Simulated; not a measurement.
# Run report: EuCu$_{2}$Sb$_{2}$, density-of-states calculation (part 1 of 3)

- system: EuCu$_{2}$Sb$_{2}$ (disordered cell, 15 atoms in the cell)
- method: DFT PBE, scalar-relativistic, plane waves, PAW, spin-polarised

The structure derives from a Materials Project entry. It belongs to a series of runs on one base structure; here: the glass on a finer mesh. Figures and captions count atoms from 1; the log counts them from 0 in places.

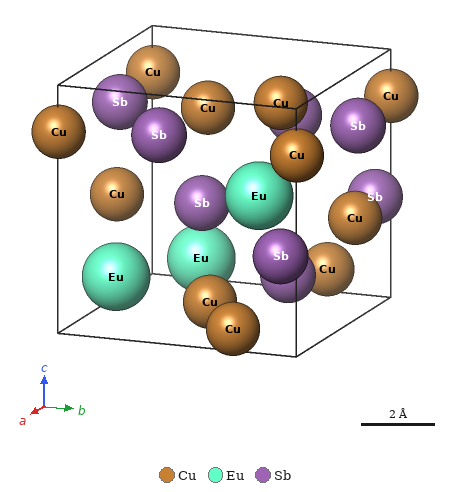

The structure (spheres-only view of the cell of the calculation, seen slightly off an axis). An atom can appear more than once, as a periodic image.

### Results in brief

```csv
quantity,value
outcome,converged
electrons treated,255
free energy,−104959.2609 eV
Fermi energy,11.879 eV
gap on the k-point mesh,none (metallic)
net moment of the cell,20.78 μB
integrated absolute moment,21.21 μB
pressure,1.95 GPa
largest force (length of the vector),0.854 eV/Å
hardware,"8 threads of Arm Neoverse V2, 24 GiB of memory available, shared host"
wall time,38 s (CPU time 4.8 min)
peak memory,2.9 GiB
```

### Notes

The electronic state found may not be the lowest one.

### Input
```yaml
crystal:
  lattice:
    - [7.0407460685, 0.0, 0.0]
    - [0.0, 7.0407460685, 0.0]
    - [0.0, 0.0, 7.0407460685]
  atoms:
    - { symbol: Cu, position: [0.3887263268, 1.0056086775, 0.4143805336] }
    - { symbol: Cu, position: [0.7028058877, 0.8177835045, 0.9353601184] }
    - { symbol: Cu, position: [1.0091121023, 0.7387292234, 1.0907419617] }
    - { symbol: Cu, position: [0.9812250602, -0.0041938284, 0.8074655976] }
    - { symbol: Cu, position: [0.712620675, 0.5248032926, 0.1081283593] }
    - { symbol: Cu, position: [0.4660986303, 0.4180722274, 0.8211081845] }
    - { symbol: Eu, position: [0.6924655071, 0.7226826075, 0.549855439], spin: 7.28 }
    - { symbol: Eu, position: [0.1566560019, 0.2680494143, 0.1249803752], spin: 7.47 }
    - { symbol: Eu, position: [0.6970470279, 0.1243541418, 0.1677186192], spin: 7.27 }
    - { symbol: Sb, position: [0.4570481418, 0.3901124629, 0.431791727] }
    - { symbol: Sb, position: [0.1529437071, 0.6563154008, 0.7388305935] }
    - { symbol: Sb, position: [0.3984552799, 0.7275506943, 0.1589023596] }
    - { symbol: Sb, position: [0.8503263891, 0.3654789964, 0.7976538564] }
    - { symbol: Sb, position: [0.4134362187, 0.0277108482, 0.7941476709] }
    - { symbol: Sb, position: [0.0204676536, 0.9428346146, 0.4049971211] }
basis:
  ecutwfc: 420
kpoints:
  mp_grid: { grid: [2, 2, 2] }
hamiltonian:
  xc: pbe
scf:
  occupations: { method: gaussian, width: 0.05 }
  lower_state_search: "off"
  n_extra_bands: 105
output:
  forces: true
  stress: true
  eigenvalues: true
  populations: true
  hubbard: { sites: [{ species: Eu, l: f }] }
  dos: { projected: true, de: 0.05 }
  bader: true
  write_density: true
  write_potential: true
  elf: true
  volumetric_format: npy
magnetization:
  spin_polarized: true
checkpoint:
  read: start.run
  write: ck
  compress: false
  write_wavefunctions: false
  write_every: 100000
```

Run as:
```bash
dft run input.yaml --threads 8 --pin off --max-ram 14336MiB --backend cpu --events-out ev --progress --plain --runs-dir out
```

### What the program printed
```
Warning: checkpoint.read: spin seed differs: saved 7f0e37f077a0…, current 1a15f13a5644…; the loaded state replaces the seed-built initial guess (but the starting_ns of a DFT+U solve that opens without the state's occupation matrices), so the run may converge into the producing seed's basin, or, where the symmetry group that follows from this deck's starting moments and starting_ns does not hold the saved magnetisation, lose that magnetisation at its first build. Where atoms have moved since the state was saved, this difference can also decide whether moments are moved with them. A self-consistent run of this deck without the state starts from its starting moments and, under a DFT+U term, its starting_ns
Eu: projections on atomic orbitals take those of the free atom [Kr 4d10] 4f7 5s2 5p6 5d0 6s2, of charge +0.00 (hamiltonian.pseudopotentials.projection_atoms); the dataset's partial waves leave at most 1.0e-3 of an orbital's norm unspanned inside its sphere
scf.n_extra_bands = 105 over 128 filled bands (N_el = 255.0): the run solves 233 bands
Engine: dft, aarch64-unknown-linux-gnu
Pseudopotentials: kind: paw
Pseudopotential: Cu, paw, valence charge 19, recommended cutoff 420 eV (normal), Cu.paw
Pseudopotential: Eu, paw, valence charge 17, recommended cutoff 420 eV (normal), Eu.paw
Pseudopotential: Sb, paw, valence charge 15, recommended cutoff 420 eV (normal), Sb.paw
Functional definition: PBE
  parameter kappa = 0.804
  parameter beta = 0.06672455060314922
  exchange = pbe_x(kappa = kappa, mu = beta*pi^2/3)
  correlation = pbe_c(beta = beta)
Crystal: 15 atoms, lattice volume = 349.025 Å³
Basis set: ecut = 420 eV, 6859 PW (Γ), exchange–correlation on 96×96×96 points (8 copies of the dense FFT grid, shifted against one another)
Bands: 233, of which v1, the nominal top of the filled ones, is band 128 counted from 1 (127 counted from 0)
Symmetry: 1 space group operations
Space group: P1 (ITA 1), of the structure as read, at distance tolerance 7.0e-5 Å
Magnetic group: BNS 1.1 (UNI 1), of the structure as read, at distance tolerance 7.0e-5 Å
k-points: 8
Non-local potential: Cu, projectors of the file, l = 0: 3, l = 1: 2, l = 2: 3, l = 3: 1
Non-local potential: Eu, projectors of the file, l = 0: 3, l = 1: 2, l = 2: 2, l = 3: 3
Non-local potential: Sb, projectors of the file, l = 0: 2, l = 1: 2, l = 2: 2, l = 3: 2
PAW form: soft (Blöchl's): semilocal exchange-correlation on the pseudo side does not see the compensation charge
PAW one-centre angular grid: Cu, 590 points (default); XC on 64 Gauss nodes
PAW one-centre angular grid: Eu, 590 points (default); XC on 64 Gauss nodes
PAW one-centre angular grid: Sb, 590 points (default); XC on 64 Gauss nodes
Initial density: read from a saved state, or passed on in memory by an earlier SCF of this step, an earlier step, the calling program or the single point that the run made first
Stability of the state it starts from, as read at its close in the collinear treatment: not read negative (Ritz values of 1 − χ₀K, real part plus size of imaginary part, from 0.90 to 1.1, by its mixing steps under no symmetry); its run was given moments
Starting moments: Σ|m| = 22.02 μB on 3 of 15 sites; this step starts from the density that it was given
Initial wavefunctions: pseudopotential atomic-orbital guess
Functional: x = pbe(κ = 0.804, μ = 0.2195149727645171), c = pbe(β = 0.06672455060314922)
iter 1 solved again at ethr=2.03e-4 eV; its pass at ethr=3.10e-3 eV (dr2=5.17e-1 eV) is discarded
SCF iter   1: F=—  HF=-104959.351525 eV  |F-HF|=—  |Δ(HF+E_count)|=         —  Δρ=6.17e-3 (↑6.17e-3 ↓4.83e-3)  dr2=5.17e-1  dr2_m=1.79e-2  M=20.814 μB ∫|m|=21.201 μB  β_m=0.30  ethr=2.03e-4  ⟨swp⟩=11.0  Hψ=24454  notcnv=0  defer=17
preconditioner: auto → Resta (q_TF=auto, 2.589 Å⁻¹)  ε∞=3.6  [insulator: Δε(μ)=0.061 eV  Ē_g=14.600 eV  σ=0.050 eV  W_gap=0.60  n_scr=92 (ndim 8)  ℏωp=23.6 eV  f_vac=0.041  D(μ)=4.65/eV (n_scr^D=26)  ε∞_Penn≈3.6]
spin=Collinear: Resta preconditioning applied to the charge; magnetization (m = ρ↑ − ρ↓) channel mixes plain (no charge-response kernel on spin).
SCF iter   2: F=—  HF=-104959.292697 eV  |F-HF|=—  |Δ(HF+E_count)|=   5.88e-2  Δρ=5.18e-3 (↑5.18e-3 ↓3.12e-3)  dr2=2.20e-1  dr2_m=1.58e-2  M=20.854 μB ∫|m|=21.240 μB  β_m=0.34  ethr=2.03e-4  ⟨swp⟩=2.0  Hψ=4680  notcnv=0  defer=1440
preconditioner: auto → Kerker (q_TF=auto, 2.589 Å⁻¹)  [metal: Δε(μ)=0.028 eV  Ē_g=14.631 eV  σ=0.050 eV  W_gap=0.30  n_scr=92 (ndim 8)  ℏωp=23.6 eV  f_vac=0.041  D(μ)=4.89/eV (n_scr^D=26)]
spin=Collinear: Kerker preconditioning applied to the charge; magnetization (m = ρ↑ − ρ↓) channel mixes plain (no charge-response kernel on spin).
SCF iter   3: F=—  HF=-104959.289120 eV  |F-HF|=—  |Δ(HF+E_count)|=   3.58e-3  Δρ=8.94e-3 (↑8.94e-3 ↓2.36e-3)  dr2=3.96e-1  dr2_m=6.29e-2  M=20.777 μB ∫|m|=21.163 μB  β_m=0.29  ethr=8.62e-5  ⟨swp⟩=2.8  Hψ=5276  notcnv=0  defer=1446
SCF iter   4: F=—  HF=-104959.271107 eV  |F-HF|=—  |Δ(HF+E_count)|=   1.80e-2  Δρ=5.55e-3 (↑5.55e-3 ↓1.56e-3)  dr2=1.61e-1  dr2_m=2.35e-2  M=20.811 μB ∫|m|=21.209 μB  β_m=0.24  ethr=8.62e-5  ⟨swp⟩=2.8  Hψ=4801  notcnv=0  defer=1429
SCF iter   5: F=—  HF=-104959.263125 eV  |F-HF|=—  |Δ(HF+E_count)|=   7.98e-3  Δρ=2.30e-3 (↑2.30e-3 ↓8.80e-4)  dr2=3.92e-2  dr2_m=3.65e-3  M=20.812 μB ∫|m|=21.221 μB  β_m=0.22  ethr=6.31e-5  ⟨swp⟩=4.4  Hψ=3120  notcnv=0  defer=1434
SCF iter   6: F=—  HF=-104959.261916 eV  |F-HF|=—  |Δ(HF+E_count)|=   1.21e-3  Δρ=1.02e-3 (↑1.02e-3 ↓7.04e-4)  dr2=1.95e-2  dr2_m=5.08e-4  M=20.795 μB ∫|m|=21.203 μB  β_m=0.31  ethr=1.54e-5  ⟨swp⟩=1.8  Hψ=3904  notcnv=0  defer=1435
SCF iter   7: F=—  HF=-104959.261566 eV  |F-HF|=—  |Δ(HF+E_count)|=   3.51e-4  Δρ=2.41e-3 (↑2.41e-3 ↓3.16e-4)  dr2=2.25e-2  dr2_m=4.63e-3  M=20.765 μB ∫|m|=21.163 μB  β_m=0.32  ethr=7.65e-6  ⟨swp⟩=3.2  Hψ=3618  notcnv=0  defer=1435
SCF iter   8: F=—  HF=-104959.260695 eV  |F-HF|=—  |Δ(HF+E_count)|=   8.71e-4  Δρ=1.36e-3 (↑1.36e-3 ↓2.75e-4)  dr2=7.88e-3  dr2_m=1.47e-3  M=20.775 μB ∫|m|=21.186 μB  β_m=0.52  ethr=7.65e-6  ⟨swp⟩=1.8  Hψ=2881  notcnv=0  defer=1438
SCF iter   9: F=—  HF=-104959.260619 eV  |F-HF|=—  |Δ(HF+E_count)|=   7.58e-5  Δρ=7.31e-4 (↑7.31e-4 ↓2.46e-4)  dr2=2.53e-3  dr2_m=3.88e-4  M=20.776 μB ∫|m|=21.187 μB  β_m=0.54  ethr=3.09e-6  ⟨swp⟩=2.1  Hψ=3016  notcnv=0  defer=1438
SCF iter  10: F=—  HF=-104959.260649 eV  |F-HF|=—  |Δ(HF+E_count)|=   3.00e-5  Δρ=4.66e-4 (↑4.66e-4 ↓2.66e-4)  dr2=1.46e-3  dr2_m=1.11e-4  M=20.776 μB ∫|m|=21.188 μB  β_m=0.45  ethr=9.92e-7  ⟨swp⟩=2.0  Hψ=3917  notcnv=0  defer=1438
SCF iter  11: F=—  HF=-104959.260540 eV  |F-HF|=—  |Δ(HF+E_count)|=   1.09e-4  Δρ=9.23e-5 (↑9.23e-5 ↓6.15e-5)  dr2=8.43e-5  dr2_m=5.33e-6  M=20.779 μB ∫|m|=21.192 μB  β_m=0.53  ethr=5.73e-7  ⟨swp⟩=2.1  Hψ=3332  notcnv=0  defer=1438
SCF iter  12: F=—  HF=-104959.260882 eV  |F-HF|=—  |Δ(HF+E_count)|=   3.42e-4  Δρ=9.34e-5 (↑9.34e-5 ↓7.31e-5)  dr2=7.63e-5  dr2_m=3.16e-6  M=20.779 μB ∫|m|=21.193 μB  β_m=0.47  ethr=3.31e-8  ⟨swp⟩=2.0  Hψ=4939  notcnv=0  defer=1438
SCF iter  13: F=—  HF=-104959.260884 eV  |F-HF|=—  |Δ(HF+E_count)|=   1.48e-6  Δρ=1.39e-4 (↑1.39e-4 ↓3.94e-5)  dr2=8.84e-5  dr2_m=1.45e-5  M=20.780 μB ∫|m|=21.193 μB  β_m=0.44  ethr=2.99e-8  ⟨swp⟩=2.1  Hψ=4115  notcnv=0  defer=1438
SCF iter  14: F=—  HF=-104959.260884 eV  |F-HF|=—  |Δ(HF+E_count)|=   4.95e-7  Δρ=6.14e-5 (↑6.14e-5 ↓2.39e-5)  dr2=2.34e-5  dr2_m=2.90e-6  M=20.780 μB ∫|m|=21.193 μB  β_m=0.40  ethr=2.99e-8  ⟨swp⟩=1.9  Hψ=2762  notcnv=0  defer=1438
SCF iter  15: F=—  HF=-104959.260885 eV  |F-HF|=—  |Δ(HF+E_count)|=   7.40e-7  Δρ=7.41e-5 (↑7.41e-5 ↓1.26e-5)  dr2=2.54e-5  dr2_m=4.31e-6  M=20.779 μB ∫|m|=21.192 μB  β_m=0.32  ethr=9.17e-9  ⟨swp⟩=1.9  Hψ=2561  notcnv=0  defer=1438
SCF iter  16: F=—  HF=-104959.260884 eV  |F-HF|=—  |Δ(HF+E_count)|=   8.88e-7  Δρ=1.82e-5 (↑1.82e-5 ↓1.01e-5)  dr2=4.44e-6  dr2_m=2.38e-7  M=20.779 μB ∫|m|=21.193 μB  β_m=0.41  ethr=9.17e-9  ⟨swp⟩=1.6  Hψ=2466  notcnv=0  defer=1438
SCF iter  17: F=—  HF=-104959.260884 eV  |F-HF|=—  |Δ(HF+E_count)|=   2.84e-7  Δρ=1.68e-5 (↑1.68e-5 ↓1.05e-5)  dr2=3.15e-6  dr2_m=1.75e-7  M=20.779 μB ∫|m|=21.193 μB  β_m=0.39  ethr=1.74e-9  ⟨swp⟩=2.0  Hψ=3493  notcnv=0  defer=1438
SCF iter  18: F=—  HF=-104959.260884 eV  |F-HF|=—  |Δ(HF+E_count)|=   8.12e-8  Δρ=1.85e-5 (↑1.85e-5 ↓6.84e-6)  dr2=2.95e-6  dr2_m=2.47e-7  M=20.779 μB ∫|m|=21.193 μB  β_m=0.37  ethr=1.24e-9  ⟨swp⟩=2.0  Hψ=2949  notcnv=0  defer=1438
SCF iter  19: F=—  HF=-104959.260885 eV  |F-HF|=—  |Δ(HF+E_count)|=   8.27e-8  Δρ=1.24e-5 (↑1.24e-5 ↓5.20e-6)  dr2=1.13e-6  dr2_m=1.03e-7  M=20.779 μB ∫|m|=21.193 μB  β_m=0.32  ethr=1.16e-9  ⟨swp⟩=1.9  Hψ=2744  notcnv=0  defer=1438
SCF iter  20: F=—  HF=-104959.260885 eV  |F-HF|=—  |Δ(HF+E_count)|=  1.60e-10  Δρ=1.17e-5 (↑1.17e-5 ↓2.70e-6)  dr2=6.41e-7  dr2_m=1.18e-7  M=20.779 μB ∫|m|=21.193 μB  β_m=0.31  ethr=4.45e-10  ⟨swp⟩=2.0  Hψ=3053  notcnv=0  defer=1438
SCF iter  21: F=—  HF=-104959.260885 eV  |F-HF|=—  |Δ(HF+E_count)|=   1.52e-8  Δρ=4.14e-6 (↑4.14e-6 ↓2.18e-6)  dr2=1.90e-7  dr2_m=1.07e-8  M=20.779 μB ∫|m|=21.193 μB  β_m=0.38  ethr=2.51e-10  ⟨swp⟩=1.8  Hψ=2555  notcnv=0  defer=1438
SCF iter  22: F=-104959.260885 eV  HF=-104959.260885 eV  |F-HF|=2.28e-8  |Δ(HF+E_count)|=   4.29e-9  Δρ=2.91e-6 (↑2.91e-6 ↓1.64e-6)  dr2=8.71e-8  dr2_m=5.28e-9  M=20.779 μB ∫|m|=21.193 μB  ethr=3.92e-11  ⟨swp⟩=17.9  Hψ=32030  notcnv=0
SCF 1 converged in 22 iterations: F = -104959.260885 eV  dr2 = 8.71e-8
  greatest PAW one-centre occupation: 1.000 electrons in one spin orbital (limit 2), on the Eu atom at site 8 (counted from 0), in its partial waves of l = 0
```

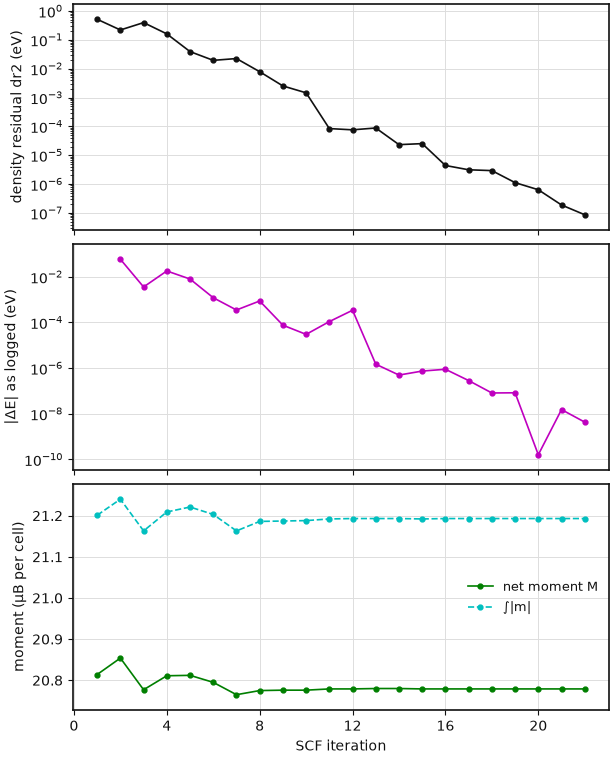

Convergence of the self-consistent field: density residual dr2, size of the energy change and magnetic moment against the SCF iteration. The residual falls almost steadily, with no more than small rises. The net moment stays at 20.8 μB per cell.

```
SCF converged after 22 iterations
Magnetization: 20.7795 μB (137.8897 up, 117.1103 down)
Absolute magnetization: 21.2145 μB (∫|ρ↑−ρ↓|, with the PAW one-centre terms)
Spin contamination: 0.1880 ħ² per cell (⟨S²⟩ above its minimum at these occupations)
Per-site moments (μB) at R_I (Å): [(-0.0021203415564474116, 1.0853063563938552), (0.0047148640714601295, 0.9882442190537746), (0.0040753916564724175, 1.0236051024283013), (-6.530102678046178e-5, 1.0291512531500082), (0.0004919747199441909, 0.9882442190537746), (-0.006189238293513333, 1.1283791578406703), (6.621022443616775, 1.1535805173541314), (6.757232112554248, 1.2964669472126693), (6.60678918381491, 1.117344201624645), (-0.021597170736728257, 1.1339116885883078), (0.0026853466102595507, 1.1227771338227333), (-0.004178124108423835, 1.095907361666739), (-0.009541147686052994, 1.0895664963534093), (-0.016340434946624804, 1.1071553457494223), (-0.018422099073061363, 1.0853063563938552)]
Free energy (F): -104959.260885 eV
Harris-Foulkes:  -104959.260885 eV  (|F-HF|=2.28e-8)
Internal energy: -104959.256006 eV  (E = F + TS)
E sigma→0 (E₀):  -104959.258446 eV
Entropy (-TS):   -0.004878 eV (-0.325 meV/atom)
Fermi energy:    11.878660 eV
--- Per-component energies (eV) ---
  E_band       = -3543.273288
  E_kinetic    = 4117.387406
  E_local      = -48967.634633  (includes V_loc(G=0)·N_el)
  E_nonlocal   = 5927.049373
  E_hartree    = 21815.180506
  E_xc         = -1905.850544
  E_vxc        = -1887.627188  (∫ρ·V_xc dr)
  E_paw        = -56600.360169  (= ΣΔE_a)
  E_vpaw       = -6362.815641  (= ΣTr[D̂ρ^β])
  E_aug_tail   = 0.001710  (compensation charges beyond the density's cutoff)
  E_ewald      = -29345.029655
  E_smearing   = -0.004878  (= −TS)
  E_closure    = 0.000000  (closes the sum)
  Σ components = -104959.260885   (vs F -104959.260885, Δ=0.00e0)
```
